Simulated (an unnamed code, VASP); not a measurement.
**Cross-check of TePb between VASP and the unnamed code**

One calculation is typed for both programs; each brings its own data sets and cutoff. How far apart do they land?

Method: plane waves, with VASP 6.6.1 beside it; relaxation of cell and atoms at PBEsol, in the unnamed code.

### 1. Set-up

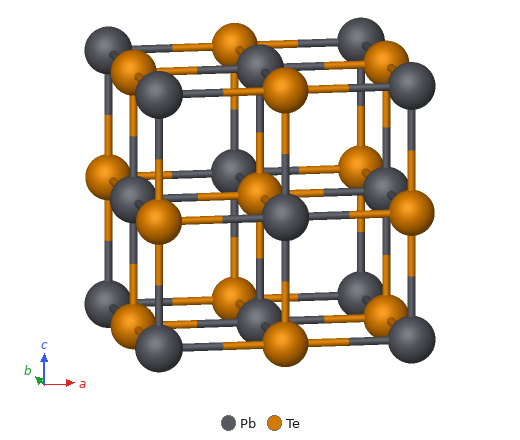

The cell as given, slightly off an axis (lead dark grey, tellurium orange). This picture shows the conventional cell, with its axes. Some periodic images of atoms are drawn too.

Structure file:

```
Pb Te
1.0
     0.00000    3.23100    3.23100
     3.23100    0.00000    3.23100
     3.23100    3.23100    0.00000
Pb Te
1 1
Direct
  0.00000 0.00000 0.00000
  0.50000 0.50000 0.50000
```

### 2. VASP: relaxation of cell and atoms, PBEsol

The relaxed volume is the usual yardstick between codes: its relative difference is about their pressure difference at one cell divided by the bulk modulus.

Lines of VASP's logs that name or quote its potential files are left out.

File INCAR:

```
SYSTEM = TePb
PREC = Accurate
ENCUT = 450
EDIFF = 1E-07
NELM = 100
ISMEAR = 0
SIGMA = 0.03
LREAL = .FALSE.
ALGO = Normal
GGA = PS
NBANDS = 16
LORBIT = 11
LWAVE = .FALSE.
LCHARG = .FALSE.
KPAR = 4
IBRION = 2
NSW = 50
ISIF = 3
EDIFFG = -0.002
```

File POSCAR:

```
TePb
1.0
    0.0000000000      3.2310000000      3.2310000000
    3.2310000000      0.0000000000      3.2310000000
    3.2310000000      3.2310000000      0.0000000000
Pb Te
1 1
Direct
    0.0000000000      0.0000000000      0.0000000000
    0.5000000000      0.5000000000      0.5000000000
```

File KPOINTS:

```
Automatic mesh
0
Gamma
8 8 8
0 0 0
```

The projector-augmented-wave data sets are Pb_d and Te (PBE family, release 64).

Launch:

```console
> mpirun -np 4 vasp_std
```

Numbers of over 12 decimals in the logs are rounded to 6 here.

Log:

```text
[banner, memory and clock lines left out]
running    4 mpi-ranks, on    1 nodes
 distrk:  each k-point on    1 cores,    4 groups
 distr:  one band on    1 cores,    1 groups

 POSCAR found type information on POSCAR PbTe
 POSCAR found :  2 types and       2 ions
|                                                                             |
|               ----> ADVICE to this user running VASP <----                  |
|                                                                             |
|     You enforced a specific xc type in the INCAR file but a different       |
|     [... a line on the potential file left out ...]
|     I HOPE YOU KNOW WHAT YOU ARE DOING!                                     |
|                                                                             |

 LDA part: xc-table for (Slater+PW92), standard interpolation
 POSCAR, INCAR and KPOINTS ok, starting setup
 FFT: planning ... GRIDC
 FFT: planning ... GRID_SOFT
 FFT: planning ... GRID
 WAVECAR not read
 entering main loop
       N       E                     dE             d eps       ncg     rms          rms(c)
DAV:   1     0.143380365051E+03    0.14338E+03   -0.84046E+03   936   0.110E+03
DAV:   2     0.111298621641E+01   -0.14227E+03   -0.13839E+03  1000   0.292E+02
DAV:   3    -0.814688840312E+01   -0.92599E+01   -0.92201E+01  1216   0.804E+01
DAV:   4    -0.837187124962E+01   -0.22498E+00   -0.22494E+00  1184   0.148E+01
DAV:   5    -0.837910846473E+01   -0.72372E-02   -0.72370E-02  1320   0.226E+00    0.333E+00
DAV:   6    -0.826404938016E+01    0.11506E+00   -0.26223E-01  1304   0.396E+00    0.208E+00
DAV:   7    -0.825819418460E+01    0.58552E-02   -0.74572E-02  1216   0.150E+00    0.877E-01
DAV:   8    -0.825850275634E+01   -0.30857E-03   -0.81462E-03  1184   0.930E-01    0.114E-01
DAV:   9    -0.825845141126E+01    0.51345E-04   -0.90244E-04  1432   0.295E-01    0.349E-02
DAV:  10    -0.825845775190E+01   -0.63406E-05   -0.78582E-05  1208   0.726E-02    0.217E-02
DAV:  11    -0.825846028936E+01   -0.25375E-05   -0.10959E-05  1240   0.210E-02    0.787E-03
DAV:  12    -0.825846033266E+01   -0.43300E-07   -0.55722E-07  1224   0.890E-03
   1 F= -.82584603E+01 E0= -.82584603E+01  d E =-.825846E+01
 curvature:   0.00 expect dE= 0.000E+00 dE for cont linesearch  0.000E+00
 trial: gam= 0.00000 g(F)=  0.126E-59 g(S)=  0.188E-02 ort = 0.000E+00 (trialstep = 0.100E+01)
 search vector abs. value=  0.188E-02
 bond charge predicted
       N       E                     dE             d eps       ncg     rms          rms(c)
DAV:   1    -0.828399077732E+01   -0.25530E-01   -0.75398E-01  1160   0.138E+01    0.848E-01
DAV:   2    -0.826265369238E+01    0.21337E-01   -0.41629E-02  1192   0.345E+00    0.309E-01
DAV:   3    -0.825901187022E+01    0.36418E-02   -0.14971E-02  1208   0.186E+00    0.603E-02
DAV:   4    -0.825903539096E+01   -0.23521E-04   -0.25295E-04  1040   0.147E-01    0.490E-02
DAV:   5    -0.825905113268E+01   -0.15742E-04   -0.66225E-05  1224   0.762E-02    0.123E-02
DAV:   6    -0.825904999952E+01    0.11332E-05   -0.62990E-06  1232   0.398E-02    0.311E-03
DAV:   7    -0.825904919546E+01    0.80407E-06   -0.33457E-07  1048   0.396E-03    0.570E-04
DAV:   8    -0.825904920797E+01   -0.12514E-07   -0.71399E-09   656   0.762E-04
   2 F= -.82590492E+01 E0= -.82590492E+01  d E =-.588875E-03
 trial-energy change:   -0.000589  1 .order   -0.000591   -0.001878    0.000696
 step:   0.7296(harm=  0.7296)  dis= 0.00000  next Energy=    -8.259145 (dE=-0.685E-03)
 bond charge predicted
       N       E                     dE             d eps       ncg     rms          rms(c)
DAV:   1    -0.826095993544E+01   -0.19107E-02   -0.55828E-02  1192   0.383E+00    0.228E-01
DAV:   2    -0.825941402541E+01    0.15459E-02   -0.30185E-03  1192   0.921E-01    0.838E-02
DAV:   3    -0.825914254327E+01    0.27148E-03   -0.11150E-03  1200   0.508E-01    0.167E-02
DAV:   4    -0.825914214235E+01    0.40091E-06   -0.18659E-05  1056   0.410E-02    0.134E-02
DAV:   5    -0.825914030490E+01    0.18375E-05   -0.48575E-06  1216   0.208E-02    0.359E-03
DAV:   6    -0.825914018169E+01    0.12320E-06   -0.46150E-07  1088   0.107E-02    0.941E-04
DAV:   7    -0.825914039550E+01   -0.21381E-06   -0.23454E-08   584   0.161E-03    0.122E-04
DAV:   8    -0.825914040015E+01   -0.46518E-08   -0.34128E-09   560   0.623E-04
   3 F= -.82591404E+01 E0= -.82591404E+01  d E =-.680067E-03
 curvature:  -0.36 expect dE=-0.102E-07 dE for cont linesearch -0.102E-07
 trial: gam=-0.00384 g(F)=  0.976E-60 g(S)=  0.279E-07 ort = 0.724E-05 (trialstep = 0.946E+00)
 search vector abs. value=  0.100E-09
 reached required accuracy - stopping structural energy minimisation
```

Parts of OUTCAR (step 2):

```text
ion  position               nearest neighbor table
   1  0.000  0.000  0.000-   2 3.23   2 3.23   2 3.23   2 3.23   2 3.23   2 3.23
   2  0.500  0.500  0.500-   1 3.23   1 3.23   1 3.23   1 3.23   1 3.23   1 3.23

  LATTYP: Found a face centered cubic cell.
 ALAT       =     6.4620000000

 Subroutine GETGRP returns: Found 48 space group operations
 (whereof 48 operations were pure point group operations)

The static configuration has the point symmetry O_h .

 Found     29 irreducible k-points:

   k-points           NKPTS =     29   k-points in BZ     NKDIM =     29   number of bands    NBANDS=     16

   dimension x,y,z NGX =    32 NGY =   32 NGZ =   32
   dimension x,y,z NGXF=    64 NGYF=   64 NGZF=   64

   ENCUT  =  450.0 eV  33.07 Ry    5.75 a.u.   7.90  7.90  7.90*2*pi/ulx,y,z

   NELECT =      20.0000    total number of electrons

 k-points in reciprocal lattice and weights: Automatic mesh
   0.00000000  0.00000000  0.00000000       0.002
   0.12500000  0.00000000  0.00000000       0.016
   0.25000000  0.00000000  0.00000000       0.016
   0.37500000  0.00000000  0.00000000       0.016
   0.50000000  0.00000000  0.00000000       0.008
   0.12500000  0.12500000  0.00000000       0.012
   0.25000000  0.12500000  0.00000000       0.047
   0.37500000  0.12500000  0.00000000       0.047
   0.50000000  0.12500000  0.00000000       0.047
[...]
-0.37500000  0.50000000  0.12500000       0.023
  -0.25000000  0.50000000  0.25000000       0.012

 average (electrostatic) potential at core
       1 -91.3722       2 -88.0550

 E-fermi :   5.7315

 k-point     1 :       0.0000    0.0000    0.0000
  band No.  band energies     occupation
    ...
      6      -6.5343      2.00000
      7      -0.0224      2.00000
      8       4.2046      2.00000
      9       4.2046      2.00000
     10       4.2046      2.00000
     11       9.6373      0.00000
     12       9.6373      0.00000
     13       9.6373      0.00000
     14      11.3088      0.00000
     15      11.3088      0.00000
    ...

 k-point     2 :       0.1250    0.0000    0.0000
  band No.  band energies     occupation
    ...
      6      -6.3984      2.00000
      7      -0.4701      2.00000
      8       4.2448      2.00000
      9       4.2448      2.00000
     10       4.4533      2.00000
     11       8.8372      0.00000
     12       9.0319      0.00000
     13       9.0319      0.00000
     14      11.1210      0.00000
     15      11.6062      0.00000
    ...

 k-point     3 :       0.2500    0.0000    0.0000
  band No.  band energies     occupation
    ...
      6      -6.0067      2.00000
      7      -1.4700      2.00000
      8       4.3701      2.00000
      9       4.3701      2.00000
     10       4.9049      2.00000
     11       7.6392      0.00000
     12       7.9914      0.00000
     13       7.9914      0.00000
     14      11.4293      0.00000
     15      12.4123      0.00000
    ...

  Total       -0.0006207     -0.0006207     -0.0006207      0.0000000     -0.0000000      0.0000000
  in kB       -0.0148690     -0.0148690     -0.0148690      0.0000000     -0.0000000      0.0000000
  external PRESSURE =      -0.0148690 kB  Pullay stress =       0.0000000 kB

  energy-cutoff  :      450.00
  volume of cell :       66.89
      direct lattice vectors                 reciprocal lattice vectors
    -0.000000000  3.221840094  3.221840094    -0.155190818  0.155190818  0.155190818
     3.221840094  0.000000000  3.221840094     0.155190818 -0.155190818  0.155190818
     3.221840094  3.221840094  0.000000000     0.155190818  0.155190818 -0.155190818

 POSITION                                       TOTAL-FORCE (eV/Angst)
 -----------------------------------------------------------------------------------
      0.00000      0.00000      0.00000         0.000000     -0.000000      0.000000
      3.22184      3.22184      3.22184        -0.000000      0.000000     -0.000000
 -----------------------------------------------------------------------------------
    total drift:                                0.000000     -0.000000     -0.000000

  FREE ENERGIE OF THE ION-ELECTRON SYSTEM (eV)
  ---------------------------------------------------
  free  energy   TOTEN  =        -8.2591404002 eV

  energy  without entropy=       -8.2591404002  energy(sigma->0) =       -8.25914040

 reached required accuracy - stopping structural energy minimisation

 total charge
# of ion       s       p       d       tot
------------------------------------------
    1        1.448   0.588   9.831  11.867
    2        1.376   1.988   0.019   3.384
--------------------------------------------------
tot          2.824   2.576   9.850  15.251

[... 3 further parts left out ...]
```

CONTCAR:

```
TePb
   1.00000000000000
    -0.0000000000000000    3.2218400942452683    3.2218400942452683
     3.2218400942452683    0.0000000000000000    3.2218400942452683
     3.2218400942452683    3.2218400942452683    0.0000000000000000
  Pb              Te
     1     1
Direct
     0.0000000000000000    0.0000000000000000    0.0000000000000000
     0.5000000000000000    0.5000000000000000    0.5000000000000000
```

### 3. The unnamed code: relaxation of cell and atoms, PBEsol

The unnamed code runs on its default PAW (the set named soft_2) files.

The same cell, functional, mesh and smearing now go to the unnamed code, which takes its cutoff from its data sets.

File input.yaml:

```yaml
crystal:
  lattice:
    - [0.0, 3.231, 3.231]
    - [3.231, 0.0, 3.231]
    - [3.231, 3.231, 0.0]
  atoms:
    - { symbol: Pb, position: [0.0, 0.0, 0.0] }
    - { symbol: Te, position: [0.5, 0.5, 0.5] }
hamiltonian:
  xc: pbesol
  pseudopotentials: { kind: paw }
kpoints:
  mp_grid: { grid: [8, 8, 8] }
scf:
  occupations: { method: gaussian, width: 0.03 }
relax:
  f_tol: 0.01
  max_steps: 60
  cell: { stress_tol: 0.05 }
output:
  forces: true
  stress: true
```

Launch:

```console
> dft run input.yaml --threads 4 --pin off --max-ram 9216MiB --backend cpu --events-out ev --progress --plain --runs-dir out
```

Log:

```text
Engine: dft, aarch64-unknown-linux-gnu
Pseudopotentials: kind: paw
Pseudopotential: Pb, paw, valence charge 14, recommended cutoff 420 eV (normal), Pb.paw
Pseudopotential: Te, paw, valence charge 16, recommended cutoff 420 eV (normal), Te.paw
Functional definition: PBEsol
  exchange = pbesol_x
  correlation = pbesol_c
Crystal: 2 atoms, lattice volume = 67.459 Å³
Basis set: ecut = 420 eV, 1363 PW (Γ), exchange–correlation on 64×64×64 points (8 copies of the dense FFT grid, shifted against one another)
Bands: 19, of which v1, the nominal top of the filled ones, is band 15 counted from 1 (14 counted from 0)
Symmetry: 48 space group operations
Space group: Fm-3m (ITA 225), of the structure as read, at distance tolerance 4.1e-5 Å
k-points: 29 of 512
Non-local potential: Pb, projectors of the file, l = 0: 2, l = 1: 2, l = 2: 2, l = 3: 2
Non-local potential: Te, projectors of the file, l = 0: 2, l = 1: 2, l = 2: 2, l = 3: 2
PAW form: soft (Blöchl's): semilocal exchange-correlation on the pseudo side does not see the compensation charge
PAW frozen core: Pb, regenerated for the run's functional, and the local potential with it (the file was generated under x = pbe(κ = 0.804, μ = 0.219515), c = pbe(β = 0.066725))
PAW frozen core: Te, regenerated for the run's functional, and the local potential with it (the file was generated under x = pbe(κ = 0.804, μ = 0.219515), c = pbe(β = 0.066725))
PAW one-centre angular grid: Pb, 590 points (default); XC on 64 Gauss nodes
PAW one-centre angular grid: Te, 590 points (default); XC on 64 Gauss nodes
Initial density: superposition of atomic densities (neutral atoms: chi_scale 0, normalization atom), corrected by the library's trained network
Initial wavefunctions: pseudopotential atomic-orbital guess
Functional: x = pbesol(κ = 0.804, μ = 0.123457), c = pbesol(β = 0.046)
SCF iter   1: F=—  HF=-18657.192692 eV  |F-HF|=—  |Δ(HF+E_count)|=         —  Δρ=2.12e-3  dr2=5.03e-3  ethr=1.77e-3  ⟨swp⟩=6.6  Hψ=2879  notcnv=0
preconditioner: auto → none  [insulator: Δε(μ)=0.648 eV  Ē_g=14.644 eV  σ=0.030 eV  W_gap=1.00  n_scr=14 (ndim 8)  ℏωp=20.2 eV  f_vac=0.014  D(μ)=0.00/eV (n_scr^D=0)  ε∞_Penn≈2.9]
SCF iter   2: F=—  HF=-18657.189097 eV  |F-HF|=—  |Δ(HF+E_count)|=   3.60e-3  Δρ=8.62e-4  dr2=5.43e-4  ethr=1.68e-5  ⟨swp⟩=2.5  Hψ=1292  notcnv=0
SCF iter   3: F=—  HF=-18657.188992 eV  |F-HF|=—  |Δ(HF+E_count)|=   1.05e-4  Δρ=3.08e-4  dr2=5.44e-5  ethr=1.81e-6  ⟨swp⟩=2.0  Hψ=836  notcnv=0
SCF iter   4: F=—  HF=-18657.189007 eV  |F-HF|=—  |Δ(HF+E_count)|=   1.50e-5  Δρ=1.52e-4  dr2=1.36e-5  ethr=1.81e-7  ⟨swp⟩=1.1  Hψ=553  notcnv=0
SCF iter   5: F=—  HF=-18657.189011 eV  |F-HF|=—  |Δ(HF+E_count)|=   3.99e-6  Δρ=3.28e-5  dr2=6.20e-7  ethr=4.52e-8  ⟨swp⟩=2.0  Hψ=652  notcnv=0
SCF iter   6: F=-18657.189011 eV  HF=-18657.189011 eV  |F-HF|=1.48e-9  |Δ(HF+E_count)|=   1.81e-7  Δρ=3.52e-6  dr2=6.36e-9  ethr=3.33e-10  ⟨swp⟩=5.1  Hψ=2073  notcnv=0
SCF 1 converged in 6 iterations: F = -18657.189011 eV  dr2 = 6.36e-9
  greatest PAW one-centre occupation: 0.998 electrons in one spin orbital (limit 2), on the Te atom at site 1 (counted from 0), in its partial waves of l = 2
relax step   1: F+E_penalty+E_count = -18657.18901088 eV  Δ(F+E_penalty+E_count) = +0.000e0 eV  max|allowed force component| = 1.913e-29 eV/Å  Δτ_max = 0.0000 Å  P = -0.388 GPa  Ω = 67.459 Å³  (6 SCF iters, dr2 threshold 1.00e-7 eV, accepted)
[...]
relax step   2: F+E_penalty+E_count = -18657.18976703 eV  Δ(F+E_penalty+E_count) = -7.561e-4 eV  max|allowed force component| = 3.708e-29 eV/Å  Δτ_max = 0.0000 Å  P = +0.127 GPa  Ω = 66.679 Å³  energy of the carried Pulay correction = +1.073e-4 eV  (6 SCF iters, dr2 threshold 2.00e-7 eV, accepted)
[...]
relax step   3: F+E_penalty+E_count = -18657.18981517 eV  Δ(F+E_penalty+E_count) = -4.814e-5 eV  max|allowed force component| = 3.839e-29 eV/Å  Δτ_max = 0.0000 Å  P = -0.002 GPa  Ω = 66.870 Å³  energy of the carried Pulay correction = +8.081e-5 eV  (4 SCF iters, dr2 threshold 4.06e-8 eV, accepted)
[...]
relax step   4: F+E_penalty+E_count = -18657.18973336 eV  Δ(F+E_penalty+E_count) = +8.181e-5 eV  max|allowed force component| = 6.022e-29 eV/Å  Δτ_max = 0.0000 Å  P = -0.002 GPa  Ω = 66.870 Å³  stress off target by 2.22e-3 GPa  SCF on the basis re-selected at this cell (its energy is not comparable with the rows above)  (5 SCF iters)
basis re-selected at this cell: Δ(F+E_penalty+E_count) = +8.181e-5 eV, ΔP = -0.000 GPa vs the last step (what re-selecting the basis moved, of the pressure what is left beyond the Pulay correction that the steps carried, after the strain that the cell walked since its last selection, with what the two solves' SCF thresholds leave and, on support functions, any second-order correction that the steps lacked; it is no m [...]
SCF converged after 5 iterations
Free energy (F): -18657.189733 eV
Harris-Foulkes:  -18657.189733 eV  (|F-HF|=3.64e-12)
Internal energy: -18657.189733 eV  (E = F + TS)
E sigma→0 (E₀):  -18657.189733 eV
Fermi energy:    9.000464 eV
--- Per-component energies (eV) ---
  E_band       = -316.823530
  E_kinetic    = 468.854691
  E_local      = -2375.964608  (includes V_loc(G=0)·N_el)
  E_nonlocal   = 44.297264
  E_hartree    = 1248.383002
  E_xc         = -342.868743
  E_vxc        = -237.420353  (∫ρ·V_xc dr)
  E_paw        = -14839.054942  (= ΣΔE_a)
  E_vpaw       = -713.356354  (= ΣTr[D̂ρ^β])
  E_aug_tail   = -0.000163  (compensation charges beyond the density's cutoff)
  E_ewald      = -2861.273167
  E_core_change = 0.436932  (= ΣΔE_core)
  E_smearing   = -0.000000  (= −TS)
  E_closure    = 0.000000  (closes the sum)
  Σ components = -18657.189733   (vs F -18657.189733, Δ=0.00e0)
--- Forces (eV/Å), atoms counted from 1 ---
  atom   1  Pb     0.00000000    -0.00000000    -0.00000000
  atom   2  Te    -0.00000000     0.00000000    -0.00000000
  max |Σ_I F_I| component: 8.99e-29 eV/Å
--- Stress (GPa, compression-positive) ---
       -0.002221      -0.000000      -0.000000
       -0.000000      -0.002221      -0.000000
       -0.000000      -0.000000      -0.002221
  P = ⅓ Tr σ = -0.0022 GPa (-0.022 kbar)
--- Relaxed structure (3 steps of the walk, 3 accepted, 1 SCFs on fresh bases) ---
  F+E_penalty+E_count = -18657.18973336 eV   max|allowed force component| = 6.022e-29 eV/Å   (the final SCF, on the basis selected at the relaxed cell)
  cell:  # Å, volume = 66.8700 Å³
    - [0, 3.221567, 3.221567]
    - [3.221567, 0, 3.221567]
    - [3.221567, 3.221567, 0]
  atoms:
    - { symbol: Pb, position: [0, 0, 0] }
    - { symbol: Te, position: [0.500000, 0.500000, 0.500000] }
```

The job ended after 2.6 s (4 threads of Arm Neoverse V1, shared host; peak memory 0.39 GiB; 8.6 s of CPU time).

### 4. Side by side

Known differences besides the PAW data sets themselves: both relaxations stop at a tolerance, which leaves soft axes loose, and VASP keeps its plane-wave basis; the data sets hold 30 valence electrons in the unnamed code (default PAW (the set named soft_2) files) and 20 in VASP; the cutoff is 420 eV in the unnamed code and 450 eV in VASP; the unnamed code makes its cores anew for this functional, VASP keeps those of its PBE data sets; VASP leaves aspherical gradient terms in its spheres out (LASPH is not set), the unnamed code keeps them; the unnamed code adds a Pulay correction to the stress that steers its cell, VASP none. Total energies have different zeros and are not compared.

The two programs side by side:

| quantity | unnamed code | VASP | difference |
| --- | --- | --- | --- |
| volume (Å³) | 66.87 | 66.89 | -0.03 % |
| edge a after relaxation, in the typed setting (Å) | 4.556 | 4.556 | -0.01 % |

The walks stopped with 0.00 GPa left in the unnamed code and 0.00 GPa in VASP; each walk ends within a tolerance, so the volume difference is uncertain by about these residues over the bulk modulus, most in soft cells.

### 5. Outcome

```yaml
difference_in_volume_relaxation_of_cell_and_atoms_pbesol: -0.025 %
```

The difference in volume is -0.025 % (relaxation of cell and atoms, PBEsol), within the 1.2 % picked in this series as the mark of a large difference, as far as the stopping tolerances let one tell. Differences of this kind measure data sets and numerical settings, not the functional's error against experiment.

[Lines on the potential files, build, host, timing and source positions are cut from VASP's logs without a mark.]

[Logs are printed without paths, hosts, clocks, repeated set-up lines and the standing remarks that a program may print on its own settings, such as how far it seeks lower states.]

[Hosts, paths, dates, database ids (printed as entryN), source tags and the programs' standing remarks are cut or masked in the printed files.]
